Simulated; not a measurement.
# Si3N4 (P6_3/m): P_N, q = 0, part 2 of 2

Wanted: the geometry of P_N at charge 0 in Si3N4 (P6_3/m), and the states that it brings. We take a cell of 126 host atoms with 1 N taken out and 1 P put in.

Plane-wave PAW DFT, PBEsol; relaxation and single points of a defect supercell.

So far: The structure; Geometry, PBEsol.

### 3. Single point

Level of this step: plane-wave PAW DFT, PBEsol; single point of a neutral defect supercell on the structure relaxed with PBEsol; PAW set soft_1.

Defect states can disperse in a cell of this size, so the energy is taken again at a 2×2×2 shifted mesh, on the relaxed structure. This run also reports how far each state near the gap is spread.

The sampling is now a 2×2×2 shifted mesh.

File q0.point/input.yaml:

```yaml
crystal:
  checkpoint: "../q0.relax.run"
  host: checkpoint
basis:
  ecutwfc: 420
  xc_grid: 2
hamiltonian:
  xc: pbesol
  pseudopotentials: { kind: paw, paw: { folder: soft_1 }, xc_functional: pbe }
kpoints:
  mp_grid: { grid: [2, 2, 2], shift: [0.5, 0.5, 0.5] }
scf:
  occupations: { method: fermi_dirac, width: 0.01 }
  max_iter: 80
output:
  forces: true
  eigenvalues: true
  charged_corrections:
    epsilon: [4.29, 4.29, 4.37]
    static_epsilon: [8.29, 8.29, 8.25]
    defect_position: [0.576408, 0.453208, 0.583333]
  eigenstates: { localisation: true }
  populations: true
  band_densities: [{ bands: [v1, v1] }, { bands: [c1, c1] }]
  write_density: true
  write_potential: true
  volumetric_format: npy
checkpoint:
  read: "../q0.relax.run"
  write: "../q0.point.run"
  compress: false
  write_wavefunctions: false
  write_every: 100000
```

Run with:

```console
dft run input.yaml --threads 4 --pin off --max-ram 15073MiB --backend cpu --events-out ev --progress --plain --runs-dir out
```

Numbers of over 12 decimals in the logs are rounded to 6 here.

What it wrote:

```text
[...]
crystal.checkpoint: the structure is that of <dir>, a `relax` run, at its step 11: its result, under pbesol at a charge of 0 e; 126 atoms read, 0 with a starting moment; crystal.structure_sha256 for this input is
[...]
Crystal: 126 atoms, lattice volume = 1318.628 Å³
Basis set: ecut = 420 eV, 25805 PW (Γ), exchange–correlation on 180×180×120 points (8 copies of the dense FFT grid, shifted against one another)
Bands: 414, of which v1, the nominal top of the filled ones, is band 288 counted from 1 (287 counted from 0)
Symmetry: 1 space group operations
[...]
k-points: 4 of 8 (time reversal used)
[...]
iter 1 solved again at ethr=1.50e-7 eV; its pass at ethr=3.10e-3 eV (dr2=8.67e-4 eV) is discarded
[...]
SCF iter   4: F=-61320.834051 eV  HF=-61320.834051 eV  |F-HF|=1.91e-8  |Δ(HF+E_count)|=   2.97e-8  Δρ=1.16e-6  dr2=2.56e-8  ethr=1.74e-11  ⟨swp⟩=14.8  Hψ=12140  notcnv=0
SCF 1 converged in 4 iterations: F = -61320.834051 eV  dr2 = 2.56e-8
[...]
SCF converged after 4 iterations
Free energy (F): -61320.834051 eV
[...]
Internal energy: -61320.834051 eV  (E = F + TS)
E sigma→0 (E₀):  -61320.834051 eV
Fermi energy:    10.573012 eV
[...]
--- Forces (eV/Å), atoms counted from 1 ---
  atom   1  Si     0.00120770    -0.00091059    -0.00037749
  atom   2  Si    -0.00087325    -0.00122228     0.00140842
  [... 38 atoms left out ...]
  atom  41  N      0.00043630    -0.00149201     0.00233565
  [... 14 atoms left out ...]
  atom  56  Si    -0.00274950     0.00116715    -0.00000665
  [... 2 atoms left out ...]
  atom  59  Si    -0.00520712     0.00675690    -0.00682730
  [... 14 atoms left out ...]
  atom  74  N     -0.00090810     0.00172092    -0.00086214
  [... 6 atoms left out ...]
  atom  81  N      0.00018173    -0.00402856     0.00244698
  [... 1 atom left out ...]
  atom  83  P     -0.00127287     0.00273117    -0.00130361
  [... 17 atoms left out ...]
  atom 101  Si    -0.00382164     0.00634360     0.00661072
  [... 14 atoms left out ...]
  atom 116  N      0.00015685     0.00265578     0.00194016
  [... 6 atoms left out ...]
  atom 123  N     -0.00190087    -0.00238434    -0.00057771
  [... 1 atom left out ...]
  atom 125  N     -0.00007198    -0.00168504    -0.00111589
  [... 1 atom left out ...]
  max |Σ_I F_I| component: 1.16e-5 eV/Å
--- Band table (eV) ---
[...]
[... further k-points left out ...]
--- Löwdin populations: 126 sites ---
  site symbol       q [e]
     0     Si      2.6406
     1     Si      2.6490
  [... 38 atoms left out ...]
    40      N      5.8980
  [... 14 atoms left out ...]
    55     Si      2.8343
  [... 2 atoms left out ...]
    58     Si      2.8519
  [... 14 atoms left out ...]
    73      N      5.8942
  [... 6 atoms left out ...]
    80      N      5.8967
  [... 1 atom left out ...]
    82      P      5.2930
  [... 17 atoms left out ...]
   100     Si      2.8519
  [... 14 atoms left out ...]
   115      N      5.8941
  [... 6 atoms left out ...]
   122      N      5.8967
  [... 1 atom left out ...]
   124      N      5.8980
  [... 1 atom left out ...]
  spilling = 0.014196 (of n_electrons = 576.000000)
--- Band densities, each state counted as filled ---
  window                                       electrons  max residual (eV)  cut levels
  bands: [v1, v1]                               2.000000             3.4e-9           0
  bands: [c1, c1]                               2.000000             2.1e-4           0
```

The job ended after 3.3 min (4 threads of Arm Neoverse V2, shared host; peak memory 8.9 GiB; 13 min of CPU time).

In the SCF lines HF is the Harris–Foulkes energy and dr2 the Hartree energy of the density residual, in eV; the loop may stop once dr2 is under the threshold and the program's other checks hold. Hψ counts applications of the Hamiltonian.

Under PBEsol at a 2×2×2 shifted mesh the largest force component on this structure is 0.01 eV/Å.

States next to the filling edge at the first k-point, on the run's own zero (eigenstates.tsv). The participation number counts the atoms that a state is spread over, of 126; bands count from 0.

| spin | band | energy (eV) | occupation | participation | largest share on | share |
| --- | --- | --- | --- | --- | --- | --- |
| both | 282 | 7.735 | 2.00 | 52.7 | N63 | 0.06 |
| both | 283 | 7.831 | 2.00 | 48.3 | N19 | 0.05 |
| both | 284 | 7.859 | 2.00 | 52.1 | N23 | 0.06 |
| both | 285 | 7.897 | 2.00 | 38.1 | N22 | 0.07 |
| both | 286 | 7.972 | 2.00 | 28.5 | N66 | 0.11 |
| both | 287 | 8.712 | 2.00 | 5.7 | P83 | 0.39 |
| both | 288 | 12.423 | 0.00 | 33.9 | P83 | 0.10 |
| both | 289 | 12.599 | 0.00 | 59.1 | P83 | 0.05 |
| both | 290 | 12.725 | 0.00 | 96.0 | P83 | 0.03 |
| both | 291 | 12.840 | 0.00 | 62.2 | P83 | 0.05 |
| both | 292 | 12.875 | 0.00 | 51.1 | P83 | 0.07 |

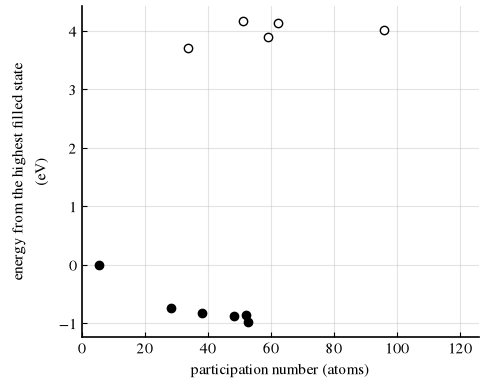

States next to the filling edge at the first k-point: energy against spread. Filled marks are occupied, open marks empty.

Under PBEsol at the first k-point of a 2×2×2 shifted mesh, the highest filled state is spread over 6 of 126 atoms, and the lowest empty one, 3.71 eV above it, is spread over 34 of 126 atoms.

Löwdin populations of the atoms near the centre, and their excess over far atoms of the same element, which can also hold differences between inequivalent host sites (the log counts sites from 0):

| atom | distance from the centre (Å) | electrons | excess |
| --- | --- | --- | --- |
| P83 | 0.42 | 5.293 | - |
| Si101 | 1.95 | 2.852 | 0.210 |
| Si59 | 1.96 | 2.852 | 0.210 |
| Si56 | 2.17 | 2.834 | 0.192 |
| N123 | 2.89 | 5.897 | -0.009 |
| N81 | 2.90 | 5.897 | -0.009 |
| N125 | 2.95 | 5.898 | -0.008 |
| N116 | 2.96 | 5.894 | -0.011 |

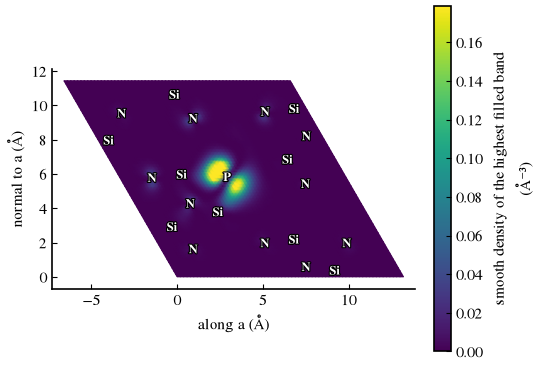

Smooth density of the highest filled band in the ab plane at fractional z = 0.583, through the centre, with atoms of Si and N and P within 0.45 Å of it.

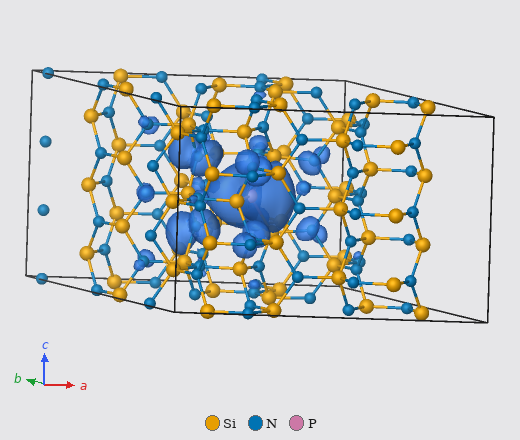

Surface of smooth density of the highest filled band = 0.012 Å⁻³, which holds about 70 % of the integral of its size. Bonds to atoms that aren't drawn are left out.

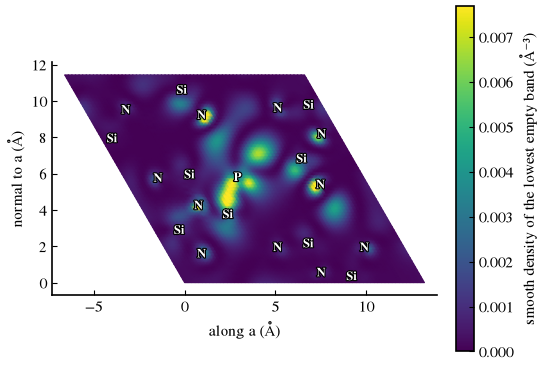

Smooth density of the lowest empty band in the ab plane at fractional z = 0.583, through the centre, with atoms of Si and N and P within 0.45 Å of it.

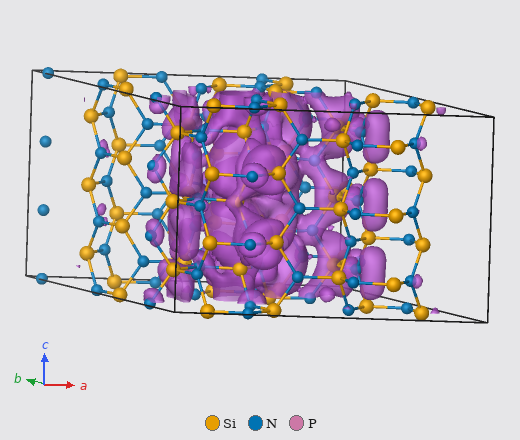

Surface of smooth density of the lowest empty band = 0.0027 Å⁻³, which holds about 70 % of the integral of its size. Bonds to atoms that aren't drawn are left out.

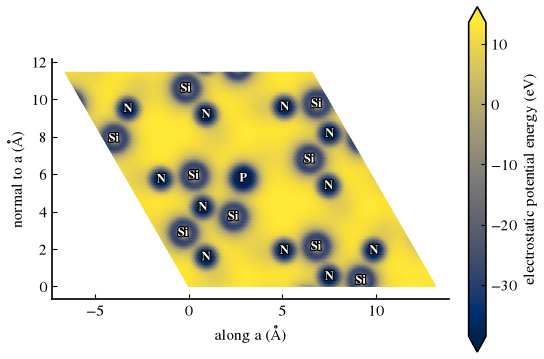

Electrostatic potential energy in the ab plane at fractional z = 0.583, through the centre, with atoms of Si and N and P within 0.45 Å of it. With pseudopotentials it is smooth inside the atoms' cores, unlike the true potential.

From the caveats of place-levels on the PBEsol run of this state at a 2×2×2 shifted mesh, each cut to its opening words:

- charge 0: its displacements don't fall off away from the defect: farther atoms stand 0.022 Å off the host's places

### 4. Outcome

| Item | Value |
| --- | --- |
| charge | 0 |
| total moment | none, the run has no spin polarisation |
| energy gained in the first finished relaxation of this state as set up | 10.75 eV, from the randomly displaced start |
| largest displacement from the ideal sites | 0.43 Å |
| neighbours of P83 | Si 2.07, Si 2.07, Si 2.10, Si 2.62, N 2.66, N 2.90, N 2.90, N 2.94, N 2.94 Å |
| move of P83 off its site | 0.41 Å |
| highest filled state at the first k-point | spread over 6 of 126 atoms |
| lowest empty state at the first k-point | 3.71 eV above it, spread over 34 of 126 atoms |

What this shows: At charge 0 the cell relaxes by 10.75 eV from its start (a figure that depends in part on that start) in its first finished relaxation; after the last one (PBEsol) atoms stand up to 0.43 Å from the ideal sites; at the first k-point the highest filled state is spread over 6 of 126 atoms and the lowest empty one lies 3.71 eV above it. place-levels (PBEsol) holds charge 0 at 0 μB, and puts (+1/0) at 0.46 eV and (0/−1) at 3.79 eV above the valence top, with a gap of 4.19 eV. The energy fell by 10.746 eV from the randomly displaced start; against the sites as typed, Si56 ends farthest off, by 0.43 Å, once the mean shift is taken out. What this leaves open: the images are only 8.7 Å apart; PBEsol makes the gap too small and tends to spread out bound carriers.

[Logs are printed without paths, hosts, clocks, repeated set-up lines and the standing remarks that a program may print on its own settings, such as how far it seeks lower states.]

[Hosts, paths, dates, database ids (printed as entryN), source tags and the programs' standing remarks are cut or masked in the printed files.]

[A defect's name tells the site on which it was built; relaxed atoms can leave that site.]

[For some hosts the program warned that the k-mesh of the response run may be too coarse for force constants and the static dielectric constant; such warnings are not shown here.]
